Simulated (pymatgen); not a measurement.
# X-ray and neutron powder patterns of MgCrO₄

MgCrO₄, orthorhombic, space group Cmcm (No. 63); a = 5.497 Å, b = 8.368 Å and c = 6.147 Å. The two patterns below are simulations from the same structure, for Cu Kα radiation (1.5418 Å) and neutrons of 1 Å (without magnetic scattering). The axis Q = 4π sin θ/λ doesn’t depend on the wavelength, so lines of the same planes stand at the same place.

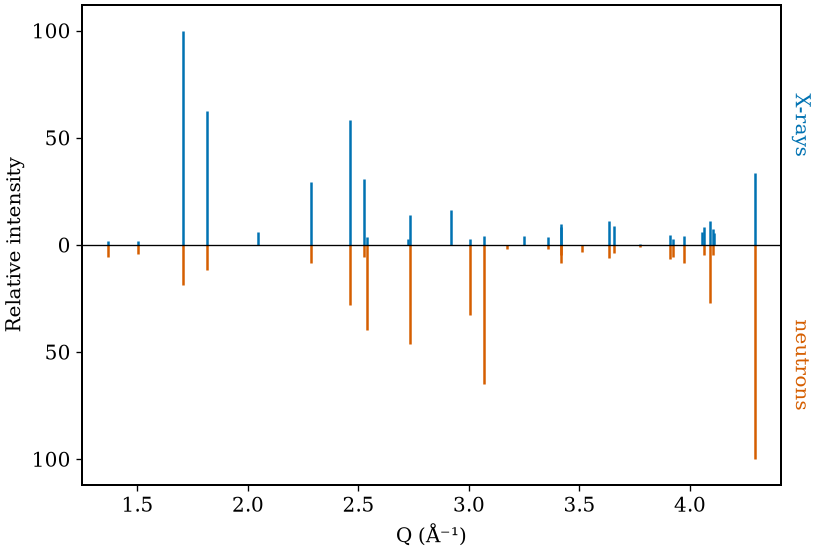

In the range that both cover, (111) (d = 3.680 Å) is the strongest line with X-rays and (242) (d = 1.464 Å) with neutrons. (242) goes from 34 % with X-rays to 100 % with neutrons. (111) goes from 100 % with X-rays to 19 % with neutrons. X-rays scatter from electrons, so Cr with 24 of them outweighs O with 8, and the atoms' scattering falls off towards high Q. Neutrons scatter from nuclei, without such a fall-off, and with scattering lengths that have nothing to do with the number of electrons: 3.6 fm for Cr, 5.4 fm for Mg and 5.8 fm for O. Both patterns are scaled to their strongest line in the range shown; lines under about 0.5 % are missing.

Run times and hardware (pymatgen, MgCrO4), all on 1 thread of Intel Xeon 6975P-C (Granite Rapids), shared host:

| run | wall time |
| --- | --- |
| X-ray powder pattern | 1.1 s |
| neutron powder pattern | 1.2 s |
